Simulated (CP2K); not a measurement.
# C4H5N (pyrrole) at HF/def2-SVP

Aim: the energy change on altering one bond length of C4H5N (pyrrole) at HF/def2-SVP, from 2 runs. 

Program for the calculation: CP2K 2026.2.

**Experimental background.**

Electron energy loss spectroscopy of the gas, at a resolution of 18 meV, places the N-H stretch $\nu_1$, the stiffest mode, at 437 meV and the N-H out-of-plane bend $\nu_{16}$, the softest, at 59 meV [2]. The C-H out-of-plane bends $\nu_{11}$, $\nu_{13}$ and $\nu_{14}$ form a group centred near 89 meV [2], a value for the unresolved group and not for a separately resolved mode. The stretch is an anharmonic fundamental, and a harmonic calculation should come out higher by roughly 20 meV.

Excitation curves of the vibrations in the same experiment show temporary anion resonances centred at about 2.45 eV, assigned to $\pi_1^*(b_1)$, and 3.5 eV, assigned to $\pi_2^*(a_2)$ [2]. These are electron attachment energies above the vacuum level; they lie in the continuum and are not to be equated with virtual orbital energies.

The positron binding energy is $165 \pm 10$ meV, from energy-resolved annihilation in the gas, where binding shifts the C-H stretch resonance down to a peak near 0.2 eV [1]. Significant annihilation also occurs over a broad range without fundamental modes, which makes the fit less certain [1].

Sources

[1] "Positron annihilation and binding in aromatic and other ring molecules" (2023, arXiv:2312.02779)
[2] "Coupling of distant parts of pyrrole molecule through virtual and resonant states" (2022, arXiv:2208.13539)

This is context; the session makes no direct comparison.

### Step 1. Starting point

C4H5N has 10 atoms, charge 0, and is taken as a singlet. As SMILES, `c1cc[nH]c1`. The shape is that of a PBE0-D4/def2-TZVP optimisation.

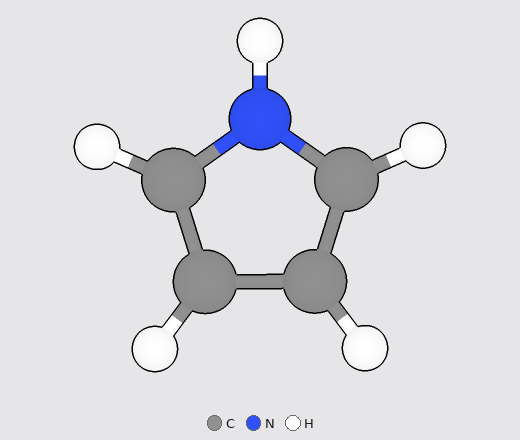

Viewed from a chosen angle; carbon grey, nitrogen blue, hydrogen white.

### Step 2. A single-point energy at HF/def2-SVP

File job.inp:

```
&FORCE_EVAL
 METHOD Quickstep
 &DFT
  BASIS_SET_FILE_NAME ./def2_svp.basis
  POTENTIAL_FILE_NAME POTENTIAL
  &QS
   METHOD GAPW
   EPS_DEFAULT 1.0E-10
  &END QS
  &MGRID
   CUTOFF 280
   REL_CUTOFF 50
   NGRIDS 4
  &END MGRID
  &POISSON
   PERIODIC NONE
   POISSON_SOLVER MULTIPOLE
  &END POISSON
  &SCF
   SCF_GUESS ATOMIC
   EPS_SCF 1.0E-07
   MAX_SCF 80
   ADDED_MOS 3
   &DIAGONALIZATION
    ALGORITHM STANDARD
   &END DIAGONALIZATION
   &MIXING
    METHOD DIRECT_P_MIXING
    ALPHA 0.4
   &END MIXING
  &END SCF
  &XC
   &XC_FUNCTIONAL NONE
   &END XC_FUNCTIONAL
   &HF
    FRACTION 1
    &SCREENING
     EPS_SCHWARZ 1.0E-10
    &END SCREENING
    &MEMORY
     MAX_MEMORY 1050
    &END MEMORY
   &END HF
  &END XC
  &PRINT
   &MOMENTS
    PERIODIC F
    REFERENCE COM
    MAX_MOMENT 1
   &END MOMENTS
   &MO ON
    ENERGIES T
    OCCUPATION_NUMBERS T
    NDIGITS 6
    &EACH
     QS_SCF 0
    &END EACH
    ADD_LAST NUMERIC
   &END MO
   &LOWDIN ON
   &END LOWDIN
   &HIRSHFELD OFF
   &END HIRSHFELD
  &END PRINT
 &END DFT
 &SUBSYS
  &CELL
   ABC 9.7 10.9 10.6
   PERIODIC NONE
  &END CELL
  &COORD
   C      5.144800     5.999950     4.389450
   C      5.510400     4.681450     4.756050
   C      4.850500     4.383550     5.920450
   N      4.104800     5.471950     6.264250
   C      4.274100     6.462150     5.342450
   H      5.481500     6.549250     3.524450
   H      6.181700     4.024050     4.226450
   H      4.852600     3.491550     6.525550
   H      3.518300     5.534850     7.075550
   H      3.766400     7.408450     5.436550
  &END COORD
  &KIND C
   BASIS_SET def2-SVP
   POTENTIAL ALL
   LEBEDEV_GRID 194
   RADIAL_GRID 100
  &END KIND
  &KIND N
   BASIS_SET def2-SVP
   POTENTIAL ALL
   LEBEDEV_GRID 194
   RADIAL_GRID 100
  &END KIND
  &KIND H
   BASIS_SET def2-SVP
   POTENTIAL ALL
   LEBEDEV_GRID 194
   RADIAL_GRID 100
  &END KIND
 &END SUBSYS
&END FORCE_EVAL

&GLOBAL
 PROJECT_NAME job
 RUN_TYPE ENERGY
 PRINT_LEVEL MEDIUM
&END GLOBAL
```

The run is started by

```console
OMP_NUM_THREADS=1 cp2k.psmp -i job.inp -o job.out
```

Log (excerpt; [...] marks lines left out):

```text
CP2K| version string:                                       CP2K version 2026.2
[...]
 GLOBAL| Method name                                                        CP2K
[...]
 GLOBAL| Run type                                                         ENERGY
[...]
 DFT| Spin restricted Kohn-Sham (RKS) calculation                            RKS
 DFT| Multiplicity                                                             1
[...]
 DFT| Charge                                                                   0
[...]
 QS| Method:                                                                GAPW
[...]
 QS| Density cutoff [a.u.]:                                                140.0
[...]
 QS| Relative density cutoff [a.u.]:                                        25.0
[...]
                             - Atoms:                                         10
[...]
                             - Spherical basis functions:                     95
[...]
 Number of electrons:                                                         36
[...]
     1 P_Mix/Diag. 0.40E+00    2.7     0.33221839      -211.1770872079 -2.11E+02
[...]
    19 DIIS/Diag.  0.51E-07    0.5     0.00000002      -208.6593128033 -2.84E-13
  *** SCF run converged in    19 steps ***
[...]
  Overlap energy of the core charge distribution:               0.00001038046828
  Self energy of the core charge distribution:               -171.30293301373641
  Core Hamiltonian energy:                                    -34.15120471525022
  Hartree energy:                                              67.19050876773899
  Exchange-correlation energy:                                  0.00000000000000
  Hartree-Fock Exchange energy:                               -29.11374840898056
[...]
                     Mulliken Population Analysis
 #  Atom  Element  Kind  Atomic population                           Net charge
       1     C        1          6.111278                             -0.111278
       2     C        1          6.111058                             -0.111058
       3     C        1          5.898714                              0.101286
       4     N        2          7.293651                             -0.293651
       5     C        1          5.898556                              0.101444
       6     H        3          0.965710                              0.034290
       7     H        3          0.965460                              0.034540
       8     H        3          0.956358                              0.043642
       9     H        3          0.843108                              0.156892
      10     H        3          0.956108                              0.043892
 # Total charge                             36.000000                 -0.000000
[...]
  Dipole moment [Debye]
    X= -0.1183876E+01 Y=  0.1259260E+00 Z=  0.1631383E+01  Total=      2.0196117
 ENERGY| Total FORCE_EVAL ( QS ) energy [hartree]           -208.659312803310655
[...]
```

Run time: 13 s. Hardware: 1 thread of Arm Neoverse V2, shared host; peak memory 0.59 GiB.

### Step 3. The distorted shape at the same level

File qs.inp:

```
&GLOBAL
 PROJECT qs
 RUN_TYPE ENERGY
 PRINT_LEVEL MEDIUM
&END GLOBAL

&FORCE_EVAL
 METHOD QUICKSTEP
 &DFT
  BASIS_SET_FILE_NAME ./def2_svp.basis
  POTENTIAL_FILE_NAME POTENTIAL
  CHARGE 0
  MULTIPLICITY 1
  &QS
   METHOD GAPW
   EPS_DEFAULT 1.0E-10
  &END QS
  # real-space grids
  &MGRID
   CUTOFF 280
   REL_CUTOFF 50
   NGRIDS 4
  &END MGRID
  # cluster boundary conditions
  &POISSON
   PERIODIC NONE
   POISSON_SOLVER MULTIPOLE
  &END POISSON
  &SCF
   SCF_GUESS ATOMIC
   EPS_SCF 1.0E-07
   MAX_SCF 100
   ADDED_MOS 5
   &DIAGONALIZATION
    ALGORITHM STANDARD
   &END DIAGONALIZATION
   &MIXING
    METHOD DIRECT_P_MIXING
    ALPHA 0.4
   &END MIXING
  &END SCF
  # exchange and correlation
  &XC
   &XC_FUNCTIONAL NONE
   &END XC_FUNCTIONAL
   &HF
    FRACTION 1
    &SCREENING
     EPS_SCHWARZ 1.0E-10
     SCREEN_ON_INITIAL_P F
    &END SCREENING
    &INTERACTION_POTENTIAL
     POTENTIAL_TYPE COULOMB
    &END INTERACTION_POTENTIAL
    &MEMORY
     MAX_MEMORY 1050
    &END MEMORY
   &END HF
  &END XC
  # extra output
  &PRINT
   &MOMENTS
    PERIODIC F
    REFERENCE COM
    MAX_MOMENT 1
   &END MOMENTS
   &MO ON
    ENERGIES T
    OCCUPATION_NUMBERS T
    NDIGITS 6
    &EACH
     QS_SCF 0
    &END EACH
    ADD_LAST NUMERIC
   &END MO
   &LOWDIN ON
   &END LOWDIN
   &HIRSHFELD OFF
   &END HIRSHFELD
   &MO_MOLDEN ON
    NDIGITS 8
   &END MO_MOLDEN
  &END PRINT
 &END DFT
 &SUBSYS
  &CELL
   ABC [angstrom] 9.7 10.9 11.6
   PERIODIC NONE
  &END CELL
  &COORD
   UNIT bohr
   C     -0.0367571    -0.1229815     0.1542565
   C      0.6541268    -2.6145854     0.8470301
   C     -0.5929035    -3.1775348     3.0474272
   N     -2.0020722    -1.1207569     3.6971150
   C     -1.6821416     0.7504499     1.9551655
   H      1.3630595     2.1607129    -3.4419472
   H      1.9227000    -3.8568913    -0.1537689
   H     -0.5889350    -4.8631705     4.1909004
   H     -3.1103966    -1.0018931     5.2302498
   H     -2.6415556     2.5386978     2.1329887
  &END COORD
  &TOPOLOGY
   &CENTER_COORDINATES
   &END CENTER_COORDINATES
  &END TOPOLOGY
  &KIND C
   BASIS_SET def2-SVP
   POTENTIAL ALL
   LEBEDEV_GRID 194
   RADIAL_GRID 100
  &END KIND
  &KIND N
   BASIS_SET def2-SVP
   POTENTIAL ALL
   LEBEDEV_GRID 194
   RADIAL_GRID 100
  &END KIND
  &KIND H
   BASIS_SET def2-SVP
   POTENTIAL ALL
   LEBEDEV_GRID 194
   RADIAL_GRID 100
  &END KIND
 &END SUBSYS
&END FORCE_EVAL
```

The run is started by

```console
OMP_NUM_THREADS=1 cp2k.psmp qs.inp > qs.out
```

Log (excerpt; [...] marks lines left out):

```text
CP2K| version string:                                       CP2K version 2026.2
[...]
 GLOBAL| Method name                                                        CP2K
[...]
 GLOBAL| Run type                                                         ENERGY
[...]
 DFT| Spin restricted Kohn-Sham (RKS) calculation                            RKS
 DFT| Multiplicity                                                             1
[...]
 DFT| Charge                                                                   0
[...]
 QS| Method:                                                                GAPW
[...]
 QS| Density cutoff [a.u.]:                                                140.0
[...]
 QS| Relative density cutoff [a.u.]:                                        25.0
[...]
                             - Atoms:                                         10
[...]
                             - Spherical basis functions:                     95
[...]
 Number of electrons:                                                         36
[...]
     1 P_Mix/Diag. 0.40E+00    2.8     0.33856895      -210.7576896722 -2.11E+02
[...]
    20 DIIS/Diag.  0.14E-06    0.5     0.00000005      -208.4327203473  2.56E-13
  *** SCF run converged in    20 steps ***
[...]
  Overlap energy of the core charge distribution:               0.00000920285584
  Self energy of the core charge distribution:               -171.30293301373641
  Core Hamiltonian energy:                                    -34.63007101211086
  Hartree energy:                                              67.65571144926498
  Exchange-correlation energy:                                  0.00000000000000
  Hartree-Fock Exchange energy:                               -28.83873188993497
[...]
  Dipole moment [Debye]
    X= -0.1783939E+01 Y= -0.8611229E+00 Z=  0.3161394E+01  Total=      3.7307347
 ENERGY| Total FORCE_EVAL ( QS ) energy [hartree]           -208.432720347294918
[...]
```

Run time: 15 s. Hardware: 1 thread of Arm Neoverse V2, shared host; peak memory 0.63 GiB.

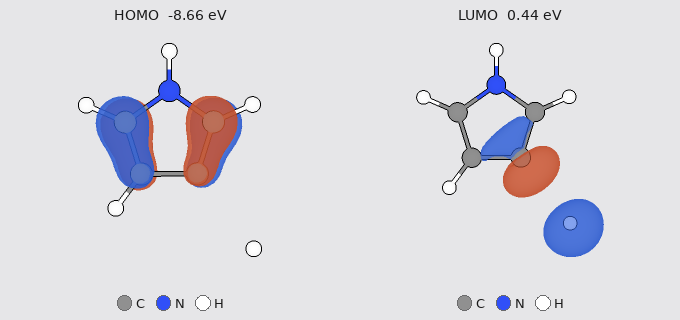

Frontier orbitals of this run, surfaces at ±0.2 Å^-3/2.

### Step 4. What came out

Level: HF/def2-SVP.

| quantity | value |
| --- | --- |
| first shape: total energy | -208.65931 Eh |
| first shape: dipole moment | 2.02 D |
| first shape: HOMO energy | -8.09 eV |
| first shape: LUMO energy | 4.80 eV |
| first shape: HOMO–LUMO gap | 12.89 eV |
| distorted shape: total energy | -208.43272 Eh |
| distorted shape: dipole moment | 3.73 D |
| distorted shape: HOMO energy | -8.66 eV |
| distorted shape: LUMO energy | 0.44 eV |
| distorted shape: HOMO–LUMO gap | 9.10 eV |
| energy change with the C1–H6 bond stretched from 1.079 to 2.373 Å | 6.166 eV |

In words: One bond (distorted shape) is far stretched, which a spin-restricted single reference describes badly; a broken-symmetry solution may lie lower. With the C1–H6 bond stretched from 1.079 to 2.373 Å the energy rises by 6.17 eV (142 kcal/mol). The first shape isn't relaxed at this level, so the change isn't measured from a minimum. A restricted reference can't describe the breaking bond well at this length.
